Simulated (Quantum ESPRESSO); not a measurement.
System: TiPt₃, space group Pm-3m, 4 atoms in the cell.

```
Pt Ti
1.0
     3.89700    0.00000    0.00000
     0.00000    3.89700    0.00000
     0.00000    0.00000    3.89700
Pt Ti
3 1
Direct
  0.50000 0.50000 0.00000
  0.50000 0.00000 0.50000
  0.00000 0.50000 0.50000
  0.00000 0.00000 0.00000
```

Computed with Quantum ESPRESSO 7.5: LDA, GBRV 1.5 LDA, no spin polarisation, no spin-orbit coupling, 6×6×6 k mesh, 612 eV cutoff, Fermi-Dirac smearing of 0.05 eV.

What does the calculation give for the electronic structure? The path is Γ–X–M–Γ–R–X|M–R.

A metal: bands cross the Fermi level along this path. Bands cross the Fermi level on every line of the path. At R the nearest levels lie 0.48 eV below and 1.18 eV above the Fermi level.

Spin-orbit coupling is left out, which matters for Pt. The k mesh is thin for a metal, so its Fermi level is uncertain. The cell is at −6 GPa in this functional. Bands are joined in order of energy, so crossings between the computed points show as kinks or gaps.

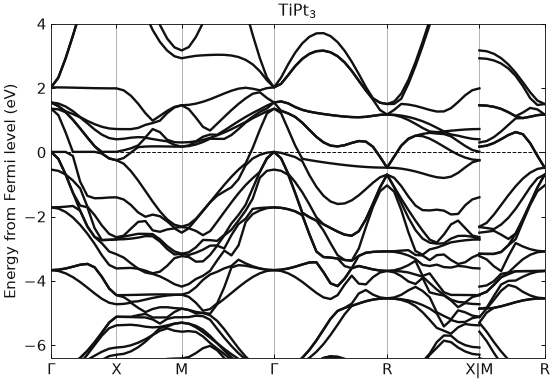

Band structure. Energies are counted from the Fermi level.

Time and hardware: the Quantum ESPRESSO run behind this (4 atoms in its input) took 9.4 min (wall time) on one thread of Arm Neoverse V1. The host was shared, so the time is rough.
